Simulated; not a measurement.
**Collinear magnetic orders of GdPd**

A self-consistent run ends on one state, which hangs on the start. Several orders of GdPd are therefore started and their energies compared.

Main program and level: unnamed code; PBEsol with U = 6 eV on Gd f; plane-wave spin-polarised DFT, collinear, default PAW files, self-consistent single point.

### Step 1. The structure

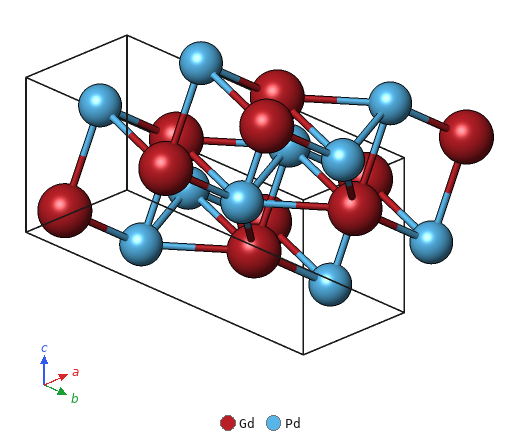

The starting structure, seen from a free direction (gadolinium red, palladium blue). 2×1×1 cells are drawn. This picture shows the conventional cell, with its axes. Some periodic images of atoms are drawn too.

### Step 2. Order 1, typed as ferro ++

A self-consistent run from these starting moments shows which magnetic state they lead to.

All moments start parallel, the simplest order.

input.yaml

```yaml
crystal:
  lattice:
    - [1.868, -5.275, 0.0]
    - [1.868, 5.275, 0.0]
    - [0.0, 0.0, 4.548]
  atoms:
    - { symbol: Gd, position: [0.86, 0.14, 0.25], spin: 7.0 }
    - { symbol: Gd, position: [0.14, 0.86, 0.75], spin: 7.0 }
    - { symbol: Pd, position: [0.585, 0.415, 0.25] }
    - { symbol: Pd, position: [0.415, 0.585, 0.75] }
magnetization:
  spin_polarized: true
kpoints:
  mp_grid: { grid: [10, 10, 8] }
hamiltonian:
  xc: pbesol
  hubbard: { sites: [{ species: Gd, l: f, u_eff: 6.0 }] }
scf:
  occupations: { method: fermi_dirac, width: 0.15 }
  lower_state_search: "off"
checkpoint:
  write: ground.run
  compress: false
  write_wavefunctions: false
  write_every: 100000
```

Launch:

```
> dft run input.yaml --threads 2 --pin off --max-ram 5120MiB --backend cpu --events-out ev --progress --plain --runs-dir out
```

Numbers of over 12 decimals in the logs are rounded to 6 here.

Log:

```text
Gd: projections on atomic orbitals take those of the free atom [Kr 4d10] 4f7 5s2 5p6 5d1 6s2, of charge +0.00 (hamiltonian.pseudopotentials.projection_atoms); the dataset's partial waves leave at most 2.5e-4 of an orbital's norm unspanned inside its sphere
Pd: projections on atomic orbitals take those of the free atom [Ar 3d10] 4s2 4p6 4d10, of charge +0.00 (hamiltonian.pseudopotentials.projection_atoms); the dataset's partial waves leave at most 1.0e-5 of an orbital's norm unspanned inside its sphere
band count auto-derived: 53, from the close of a first SCF at 52 (N_el = 72.0; filled up to band 36; 52 by the electrons, moments and atoms)
Engine: dft, aarch64-unknown-linux-gnu
Pseudopotentials: kind: paw
Pseudopotential: Gd, paw, valence charge 18, recommended cutoff 420 eV (normal), Gd.paw
Pseudopotential: Pd, paw, valence charge 18, recommended cutoff 420 eV (normal), Pd.paw
Functional definition: PBEsol
  exchange = pbesol_x
  correlation = pbesol_c
Crystal: 4 atoms, lattice volume = 89.629 Å³
Basis set: ecut = 420 eV, 1745 PW (Γ)
Bands: 52, of which v1, the nominal top of the filled ones, is band 36 counted from 1 (35 counted from 0)
Symmetry: 8 space group operations
Space group: Cmcm (ITA 63), of the structure as read, at distance tolerance 4.5e-5 Å
Magnetic group: BNS 63.457 (UNI 555), of the structure as read, at distance tolerance 4.5e-5 Å
k-points: 155 of 800
Non-local potential: Gd, projectors of the file, l = 0: 3, l = 1: 2, l = 2: 2, l = 3: 3
Non-local potential: Pd, projectors of the file, l = 0: 2, l = 1: 2, l = 2: 2, l = 3: 1
PAW form: soft (Blöchl's): semilocal exchange-correlation on the pseudo side does not see the compensation charge
PAW frozen core: Gd, regenerated for the run's functional, and the local potential with it (the file was generated under x = pbe(κ = 0.804, μ = 0.219515), c = pbe(β = 0.066725))
PAW frozen core: Pd, regenerated for the run's functional, and the local potential with it (the file was generated under x = pbe(κ = 0.804, μ = 0.219515), c = pbe(β = 0.066725))
PAW one-centre angular grid: Gd, 590 points (default); XC on 64 Gauss nodes
PAW one-centre angular grid: Pd, 590 points (default); XC on 64 Gauss nodes
Initial density: superposition of atomic densities (chi_scale 0.1, normalization cell, long waves kept (reshape's long-wave potential 0.00 eV rms))
Starting moments: Σ|m| = 14 μB on 2 of 4 sites
Initial wavefunctions: pseudopotential atomic-orbital guess
Functional: x = pbesol(κ = 0.804, μ = 0.123457), c = pbesol(β = 0.046)
SCF iter   1: F=—  HF=-32310.734811 eV  |F-HF|=—  |Δ(HF+E_count)|=         —  Δρ=4.87e-1 (↑3.70e-1 ↓4.87e-1)  dr2=1.09e3  dr2_m=9.03e0  M=7.704 μB ∫|m|=7.830 μB  β_m=0.30  ethr=3.10e-3  ⟨swp⟩=5.5  Hψ=50855  notcnv=0
preconditioner: auto → Kerker (q_TF=auto, 2.631 Å⁻¹)  [metal: Δε(μ)=0.003 eV  Ē_g=10.615 eV  σ=0.150 eV  W_gap=0.00  n_scr=26 (ndim 8)  ℏωp=28.3 eV  f_vac=0.000  D(μ)=21.04/eV (n_scr^D=416)]
spin=Collinear: Kerker preconditioning applied to the charge; magnetization (m = ρ↑ − ρ↓) channel mixes plain (no charge-response kernel on spin).
SCF iter   2: F=—  HF=-32343.855627 eV  |F-HF|=—  |Δ(HF+E_count)|=    3.31e1  Δρ=6.22e-1 (↑6.22e-1 ↓3.59e-1)  dr2=7.85e2  dr2_m=1.83e1  M=4.163 μB ∫|m|=4.197 μB  β_m=0.30  ethr=3.10e-3  ⟨swp⟩=8.2  Hψ=71712  notcnv=0  defer=762
SCF iter   3: F=—  HF=-32262.229421 eV  |F-HF|=—  |Δ(HF+E_count)|=    8.16e1  Δρ=3.14e-1 (↑2.76e-1 ↓3.14e-1)  dr2=4.50e0  dr2_m=7.07e1  M=14.754 μB ∫|m|=14.894 μB  β_m=1.00  ethr=3.10e-3  ⟨swp⟩=9.4  Hψ=89878  notcnv=1  defer=913
SCF iter   4: F=—  HF=-32253.111922 eV  |F-HF|=—  |Δ(HF+E_count)|=    9.12e0  Δρ=4.04e-2 (↑1.95e-2 ↓4.04e-2)  dr2=1.95e0  dr2_m=2.62e-1  M=14.851 μB ∫|m|=15.044 μB  β_m=1.00  ethr=3.10e-3  ⟨swp⟩=5.8  Hψ=55194  notcnv=0  defer=93
SCF iter   5: F=—  HF=-32262.530362 eV  |F-HF|=—  |Δ(HF+E_count)|=    9.42e0  Δρ=1.13e-2 (↑1.06e-2 ↓1.13e-2)  dr2=3.93e-1  dr2_m=6.45e-4  M=14.771 μB ∫|m|=14.991 μB  β_m=0.30  ethr=2.71e-3  ⟨swp⟩=3.3  Hψ=34736  notcnv=0  defer=29
Mixer restart at iter 5: flushing history
spin-set hold released at iteration 5 (site moments contracting): the magnetisation degrees of freedom join the quasi-Newton model from the next iteration; the mixer history was flushed
SCF iter   6: F=—  HF=-32267.716499 eV  |F-HF|=—  |Δ(HF+E_count)|=    5.19e0  Δρ=6.97e-3 (↑6.97e-3 ↓6.25e-3)  dr2=1.57e-1  dr2_m=7.39e-4  M=14.738 μB ∫|m|=14.950 μB  β_m=0.65  ethr=5.45e-4  ⟨swp⟩=2.3  Hψ=28597  notcnv=0  defer=10
SCF iter   7: F=—  HF=-32272.436084 eV  |F-HF|=—  |Δ(HF+E_count)|=    4.72e0  Δρ=6.63e-3 (↑6.63e-3 ↓3.28e-3)  dr2=6.21e-2  dr2_m=8.26e-3  M=14.632 μB ∫|m|=14.836 μB  β_m=0.57  ethr=2.19e-4  ⟨swp⟩=3.3  Hψ=35000  notcnv=0  defer=7
SCF iter   8: F=—  HF=-32272.408237 eV  |F-HF|=—  |Δ(HF+E_count)|=   2.78e-2  Δρ=1.96e-3 (↑1.96e-3 ↓1.47e-3)  dr2=7.53e-3  dr2_m=1.36e-3  M=14.637 μB ∫|m|=14.834 μB  β_m=0.78  ethr=8.62e-5  ⟨swp⟩=2.6  Hψ=30756  notcnv=0  defer=5
SCF iter   9: F=—  HF=-32272.407358 eV  |F-HF|=—  |Δ(HF+E_count)|=   8.79e-4  Δρ=6.68e-4 (↑6.13e-4 ↓6.68e-4)  dr2=1.70e-3  dr2_m=9.25e-5  M=14.629 μB ∫|m|=14.824 μB  β_m=0.89  ethr=1.05e-5  ⟨swp⟩=2.5  Hψ=26625  notcnv=0  defer=1
SCF iter  10: F=—  HF=-32272.407140 eV  |F-HF|=—  |Δ(HF+E_count)|=   2.17e-4  Δρ=1.93e-4 (↑1.93e-4 ↓1.80e-4)  dr2=1.83e-4  dr2_m=1.36e-6  M=14.625 μB ∫|m|=14.816 μB  β_m=0.95  ethr=2.36e-6  ⟨swp⟩=2.0  Hψ=24920  notcnv=0  defer=1
SCF iter  11: F=—  HF=-32272.407140 eV  |F-HF|=—  |Δ(HF+E_count)|=   1.70e-7  Δρ=2.53e-4 (↑2.53e-4 ↓2.38e-4)  dr2=2.73e-4  dr2_m=7.26e-7  M=14.624 μB ∫|m|=14.815 μB  β_m=0.80  ethr=2.54e-7  ⟨swp⟩=2.0  Hψ=27343  notcnv=0  defer=1
SCF iter  12: F=—  HF=-32272.407093 eV  |F-HF|=—  |Δ(HF+E_count)|=   4.67e-5  Δρ=2.98e-5 (↑2.19e-5 ↓2.98e-5)  dr2=4.54e-6  dr2_m=4.13e-8  M=14.623 μB ∫|m|=14.813 μB  β_m=0.90  ethr=2.54e-7  ⟨swp⟩=2.5  Hψ=25543  notcnv=0  defer=1
SCF iter  13: F=—  HF=-32272.407095 eV  |F-HF|=—  |Δ(HF+E_count)|=   1.55e-6  Δρ=8.38e-6 (↑6.05e-6 ↓8.38e-6)  dr2=3.71e-7  dr2_m=7.00e-9  M=14.623 μB ∫|m|=14.813 μB  β_m=0.95  ethr=6.31e-9  ⟨swp⟩=2.1  Hψ=25210  notcnv=0  defer=2
SCF iter  14: F=-32272.407095 eV  HF=-32272.407095 eV  |F-HF|=5.31e-9  |Δ(HF+E_count)|=   6.14e-8  Δρ=1.71e-6 (↑1.66e-6 ↓1.71e-6)  dr2=1.36e-8  dr2_m=1.11e-10  M=14.623 μB ∫|m|=14.813 μB  ethr=1.39e-10  ⟨swp⟩=5.5  Hψ=58757  notcnv=0
SCF 1, on 52 bands, converged in 14 iterations: F = -32272.407095 eV; the run's SCF on all bands comes behind
  greatest PAW one-centre occupation: 0.999 electrons in one spin orbital (limit 2), on the Gd atom at site 1 (counted from 0), in its partial waves of l = 0
The result of the SCF on 52 bands, without forces or a stress, told ahead of the SCF on all bands, whose result is the run's:
SCF converged after 14 iterations
Magnetization: 14.6227 μB (43.3113 up, 28.6887 down)
Absolute magnetization: 14.8133 μB (∫|ρ↑−ρ↓|, with the PAW one-centre terms)
Spin contamination: 0.0511 ħ² per cell (⟨S²⟩ above its minimum at these occupations)
Per-site moments (μB) at R_I (Å): [(7.092722, 1.196765625), (7.092722, 1.196765625), (-0.030682, 1.194664), (-0.030682, 1.194664)]
Free energy (F): -32272.407095 eV
Harris-Foulkes:  -32272.407095 eV  (|F-HF|=5.31e-9)
Internal energy: -32272.218139 eV  (E = F + TS)
E sigma→0 (E₀):  -32272.312617 eV
Entropy (-TS):   -0.188956 eV (-47.239 meV/atom)
Fermi energy:    15.819625 eV
--- Per-component energies (eV) ---
  E_band       = -429.401320
  E_kinetic    = 1842.502115
  E_local      = -8251.986907  (includes V_loc(G=0)·N_el)
  E_nonlocal   = 1013.214850
  E_hartree    = 3404.937995
  E_xc         = -802.182644
  E_vxc        = -931.648484  (∫ρ·V_xc dr)
  E_hubbard    = 0.144818  (on-site DFT+U / exact-exchange correction)
  E_vhub       = -41.824874  (the Hubbard potential's part of the band-sum identity)
  E_paw        = -20061.038500  (= ΣΔE_a)
  E_vpaw       = -869.538367  (= ΣTr[D̂ρ^β])
  E_aug_tail   = 0.000393  (compensation charges beyond the density's cutoff)
  E_ewald      = -9419.737650
  E_core_change = 1.927390  (= ΣΔE_core)
  E_smearing   = -0.188956  (= −TS)
  E_closure    = 0.000000  (closes the sum)
  Σ components = -32272.407095   (vs F -32272.407095, Δ=0.00e0)
--- Band table (eV; the first three rows and the last of 310) ---
  k-point 0 ↑: bands = [... 32 lower, 11.5118, 11.7470, 11.9417, 12.1311, 12.7110, 12.8530, 13.0901, 13.2038, ... 12 higher]
  k-point 1 ↑: bands = [... 32 lower, 11.5496, 11.8139, 12.1012, 12.1980, 12.5974, 13.0281, 13.0483, 13.1811, ... 12 higher]
  k-point 2 ↑: bands = [... 32 lower, 11.6863, 11.9906, 12.3475, 12.3747, 12.5287, 12.7261, 13.1336, 13.2586, ... 12 higher]
  k-point 154 ↓: bands = [... 32 lower, 18.5036, 18.5036, 18.8398, 18.8398, 18.9565, 18.9565, 18.9624, 18.9624, ... 12 higher]
Bands: 53, of which v1, the nominal top of the filled ones, is band 36 counted from 1 (35 counted from 0)
Initial density: handed on by an earlier stage of this run
Starting moments: Σ|m| = 14 μB on 2 of 4 sites; this step starts from the density that it was given
iter 1 solved again at ethr=1.43e-8 eV; its pass at ethr=3.10e-3 eV (dr2=1.03e-5 eV) is discarded
SCF iter   1: F=—  HF=-32272.407095 eV  |F-HF|=—  |Δ(HF+E_count)|=         —  Δρ=1.70e-6 (↑1.61e-6 ↓1.70e-6)  dr2=1.28e-8  dr2_m=1.20e-10  M=14.623 μB ∫|m|=14.813 μB  β_m=0.30  ethr=1.43e-8  ⟨swp⟩=4.0  Hψ=111192  notcnv=0
preconditioner: auto → Kerker (q_TF=auto, 2.631 Å⁻¹)  [metal: Δε(μ)=0.004 eV  Ē_g=11.825 eV  σ=0.150 eV  W_gap=0.01  n_scr=26 (ndim 8)  ℏωp=28.3 eV  f_vac=0.000  D(μ)=2.56/eV (n_scr^D=20)]
spin=Collinear: Kerker preconditioning applied to the charge; magnetization (m = ρ↑ − ρ↓) channel mixes plain (no charge-response kernel on spin).
SCF iter   2: F=-32272.407095 eV  HF=-32272.407095 eV  |F-HF|=1.56e-9  |Δ(HF+E_count)|=   1.51e-8  Δρ=1.30e-6 (↑1.20e-6 ↓1.30e-6)  dr2=7.17e-9  dr2_m=6.63e-11  M=14.623 μB ∫|m|=14.813 μB  ethr=1.78e-11  ⟨swp⟩=6.7  Hψ=53524  notcnv=0
SCF 2 converged in 2 iterations: F = -32272.407095 eV  dr2 = 7.17e-9
SCF converged after 16 iterations (14 of them on 52 bands)
Magnetization: 14.6227 μB (43.3113 up, 28.6887 down)
Absolute magnetization: 14.8133 μB (∫|ρ↑−ρ↓|, with the PAW one-centre terms)
Spin contamination: 0.0511 ħ² per cell (⟨S²⟩ above its minimum at these occupations)
Per-site moments (μB) at R_I (Å): [(7.092722, 1.196765625), (7.092722, 1.196765625), (-0.030682, 1.194664), (-0.030682, 1.194664)]
Free energy (F): -32272.407095 eV
Harris-Foulkes:  -32272.407095 eV  (|F-HF|=1.56e-9)
Internal energy: -32272.218140 eV  (E = F + TS)
E sigma→0 (E₀):  -32272.312617 eV
Entropy (-TS):   -0.188955 eV (-47.239 meV/atom)
Fermi energy:    15.819623 eV
--- Per-component energies (eV) ---
  E_band       = -429.402146
  E_kinetic    = 1842.502460
  E_local      = -8251.990486  (includes V_loc(G=0)·N_el)
  E_nonlocal   = 1013.215784
  E_hartree    = 3404.940821
  E_xc         = -802.182598
  E_vxc        = -931.648421  (∫ρ·V_xc dr)
  E_hubbard    = 0.144818  (on-site DFT+U / exact-exchange correction)
  E_vhub       = -41.824875  (the Hubbard potential's part of the band-sum identity)
  E_paw        = -20061.039071  (= ΣΔE_a)
  E_vpaw       = -869.539249  (= ΣTr[D̂ρ^β])
  E_aug_tail   = 0.000393  (compensation charges beyond the density's cutoff)
  E_ewald      = -9419.737650
  E_core_change = 1.927390  (= ΣΔE_core)
  E_smearing   = -0.188955  (= −TS)
  E_closure    = 0.000000  (closes the sum)
  Σ components = -32272.407095   (vs F -32272.407095, Δ=0.00e0)
--- Band table (eV; the first three rows and the last of 310) ---
  k-point 0 ↑: bands = [... 32 lower, 11.5117, 11.7470, 11.9416, 12.1311, 12.7110, 12.8530, 13.0901, 13.2038, ... 13 higher]
  k-point 1 ↑: bands = [... 32 lower, 11.5495, 11.8139, 12.1012, 12.1980, 12.5974, 13.0281, 13.0482, 13.1811, ... 13 higher]
  k-point 2 ↑: bands = [... 32 lower, 11.6863, 11.9905, 12.3475, 12.3747, 12.5287, 12.7261, 13.1336, 13.2586, ... 13 higher]
  k-point 154 ↓: bands = [... 32 lower, 18.5036, 18.5036, 18.8398, 18.8398, 18.9565, 18.9565, 18.9624, 18.9624, ... 13 higher]
Occupation matrices written to <dir>
```

Elapsed: 3.2 min, on 2 threads of Arm Neoverse N1, shared host; peak memory 1.3 GiB; 5.8 min of CPU time.

Site moment by atom:

```tsv
atom	site moment (μB)
Gd1	7.09
Gd2	7.09
Pd3	-0.03
Pd4	-0.03
```

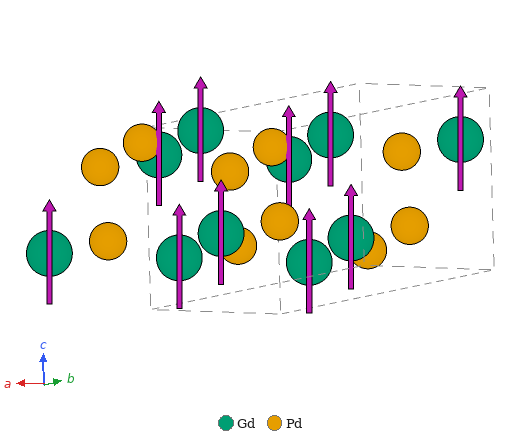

Site moment as arrows, the longest 7.09 μB. Up and down stand for the sign. Arrows give size and sign along the axis of quantisation, drawn up and down the page. 2×1×1 conventional cells are drawn. Some periodic images of atoms are drawn too.

The run ends ferromagnetic, with moments up to 7.09 μB.

### Step 3. Order 2, typed as antiferro +−

Now an order with opposed moments, at the same cutoff and smearing.

input.yaml, as its differences from that of step 2:

```diff
@@ -7,3 +7,3 @@
     - { symbol: Gd, position: [0.86, 0.14, 0.25], spin: 7.0 }
-    - { symbol: Gd, position: [0.14, 0.86, 0.75], spin: 7.0 }
+    - { symbol: Gd, position: [0.14, 0.86, 0.75], spin: -7.0 }
     - { symbol: Pd, position: [0.585, 0.415, 0.25] }
```

Log:

```text
[...]
Crystal: 4 atoms, lattice volume = 89.629 Å³
Basis set: ecut = 420 eV, 1745 PW (Γ)
Bands: 52, of which v1, the nominal top of the filled ones, is band 36 counted from 1 (35 counted from 0)
Symmetry: 4 space group operations
[...]
k-points: 155 of 800 (time reversal used)
[...]
Starting moments: Σ|m| = 14 μB on 2 of 4 sites
Starting magnetic order: antiferromagnet; an inversion exchanges its spin sublattices: spin-degenerate at every k-point
[...]
SCF iter   1: F=—  HF=-32311.170911 eV  |F-HF|=—  |Δ(HF+E_count)|=         —  Δρ=4.31e-1 (↑4.31e-1 ↓4.31e-1)  dr2=1.09e3  dr2_m=8.48e0  M=-0.000 μB ∫|m|=7.848 μB  β_m=0.30  ethr=3.10e-3  ⟨swp⟩=5.5  Hψ=52022  notcnv=0
[...]
SCF iter  14: F=-32272.393217 eV  HF=-32272.393217 eV  |F-HF|=2.42e-9  |Δ(HF+E_count)|=   1.19e-7  Δρ=1.48e-6 (↑1.48e-6 ↓1.48e-6)  dr2=1.03e-8  dr2_m=4.90e-11  M=-0.000 μB ∫|m|=14.515 μB  ethr=1.39e-10  ⟨swp⟩=5.6  Hψ=61158  notcnv=0
SCF 1, on 52 bands, converged in 14 iterations: F = -32272.393217 eV; the run's SCF on all bands comes behind
[...]
SCF converged after 14 iterations
Magnetization: -0.0000 μB (36.0000 up, 36.0000 down)
Absolute magnetization: 14.5168 μB (∫|ρ↑−ρ↓|, with the PAW one-centre terms)
[...]
Per-site moments (μB) at R_I (Å): [(7.068314, 1.196765625), (-7.068314, 1.196765625), (0.005355, 1.194664), (-0.005355, 1.194664)]
Free energy (F): -32272.393217 eV
[...]
Internal energy: -32272.206607 eV  (E = F + TS)
E sigma→0 (E₀):  -32272.299912 eV
Entropy (-TS):   -0.186610 eV (-46.653 meV/atom)
Fermi energy:    15.807457 eV
[...]
--- Band table (eV; the first three rows and the last of 310) ---
  k-point 0 ↑: bands = [... 32 lower, 13.1884, 13.5741, 14.0714, 16.7541, 16.8707, 17.2106, 17.9657, 18.0203, ... 12 higher]
  k-point 1 ↑: bands = [... 32 lower, 13.1667, 13.4412, 14.1811, 16.5042, 16.8608, 17.2009, 17.7360, 17.8532, ... 12 higher]
  k-point 2 ↑: bands = [... 32 lower, 13.2679, 13.2769, 14.4988, 15.6571, 16.9831, 17.1326, 17.3255, 17.4092, ... 12 higher]
  k-point 154 ↓: bands = [... 32 lower, 13.0750, 13.1714, 13.2264, 15.1519, 15.2009, 17.3996, 17.8883, 17.9315, ... 12 higher]
Bands: 53, of which v1, the nominal top of the filled ones, is band 36 counted from 1 (35 counted from 0)
[...]
SCF iter   2: F=-32272.393217 eV  HF=-32272.393217 eV  |F-HF|=2.21e-9  |Δ(HF+E_count)|=   8.56e-9  Δρ=1.22e-6 (↑1.22e-6 ↓1.22e-6)  dr2=7.68e-9  dr2_m=3.49e-11  M=-0.000 μB ∫|m|=14.515 μB  ethr=1.36e-11  ⟨swp⟩=7.0  Hψ=61658  notcnv=0
SCF 2 converged in 2 iterations: F = -32272.393217 eV  dr2 = 7.68e-9
SCF converged after 16 iterations (14 of them on 52 bands)
Magnetization: -0.0000 μB (36.0000 up, 36.0000 down)
Absolute magnetization: 14.5168 μB (∫|ρ↑−ρ↓|, with the PAW one-centre terms)
[...]
Per-site moments (μB) at R_I (Å): [(7.068314, 1.196765625), (-7.068314, 1.196765625), (0.005355, 1.194664), (-0.005355, 1.194664)]
Free energy (F): -32272.393217 eV
[...]
Internal energy: -32272.206607 eV  (E = F + TS)
E sigma→0 (E₀):  -32272.299912 eV
Entropy (-TS):   -0.186611 eV (-46.653 meV/atom)
Fermi energy:    15.807456 eV
[...]
--- Band table (eV; the first three rows and the last of 310) ---
  k-point 0 ↑: bands = [... 32 lower, 13.1884, 13.5741, 14.0714, 16.7541, 16.8707, 17.2106, 17.9657, 18.0203, ... 13 higher]
  k-point 1 ↑: bands = [... 32 lower, 13.1667, 13.4412, 14.1811, 16.5042, 16.8608, 17.2009, 17.7360, 17.8531, ... 13 higher]
  k-point 2 ↑: bands = [... 32 lower, 13.2679, 13.2769, 14.4988, 15.6571, 16.9831, 17.1326, 17.3255, 17.4092, ... 13 higher]
  k-point 154 ↓: bands = [... 32 lower, 13.0750, 13.1714, 13.2264, 15.1519, 15.2009, 17.3996, 17.8883, 17.9315, ... 13 higher]
Occupation matrices written to <dir>
```

Run time: 5.5 min. Hardware: 2 threads; peak memory 1.4 GiB.

(Continued in part 2 of 2.)

[Logs and program files are shortened in this print: banners, set-up blocks, solver, clock and traceback lines can be left out without a mark of their own.]

[Logs are printed without paths, hosts, clocks, repeated set-up lines and the standing remarks that a program may print on its own settings, such as how far it seeks lower states.]

[Hosts, paths, dates, database ids (printed as entryN), source tags and the programs' standing remarks are cut or masked in the printed files.]

[Where a cell is said to come from a database of computed structures, the database is the Materials Project.]
